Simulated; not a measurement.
# Ag₃Sb: what Al Kα photoemission sees of the valence band

Ag₃Sb (space group Pmmn, No. 59); a = 4.850 Å, b = 5.990 Å and c = 5.240 Å. An LDA calculation by the program (a plane-wave cutoff of 420 eV and 8 × 6 × 6 k-points); the density of states was taken on 10 × 8 × 10 k-points. Each shell's density of states is weighted with its atomic cross section and its angular factor (linearly polarised light, analyser at 0°) and broadened (Gaussian of 0.35 eV, Lorentzian of 0.2 eV growing by 0.05 eV per eV of depth).

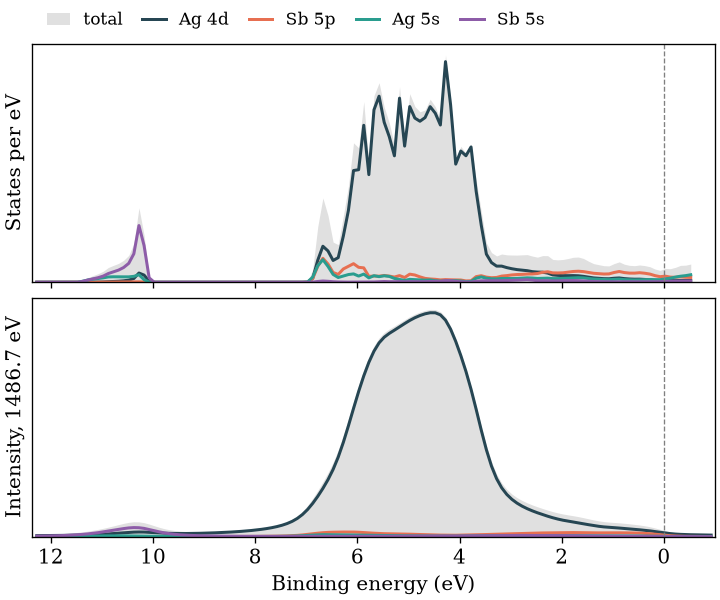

Of the filled states in the plot 77 % are Ag 4d, but they give 93 % of the intensity that these states yield at 1486.7 eV, since their cross section per electron is the larger one. In the plot the spectrum peaks at 4.6 eV (Ag 4d, 99 %) and 10.4 eV (Sb 5s, 61 %). Another strong line lies outside the plot: Sb 4d at 29.2 eV. Measured levels of such inner shells lie deeper. Spin–orbit coupling, left out here, splits the Sb 4d line.

The levels are Kohn–Sham ones, so measured peaks can lie elsewhere, and satellites and background are missing. LDA puts filled localised shells such as Ag 4d too close to the Fermi level. Spin–orbit coupling is left out; with Sb it would split and shift some states.

Cost of the run (SCF, states at listed k-points, bands and DOS, LDA, Ag3Sb, 8 atoms, k-mesh 8×6×6, cutoff 420 eV, dense mesh 10×8×10): 67 s of wall time on 4 threads of Arm Neoverse V1, shared host.
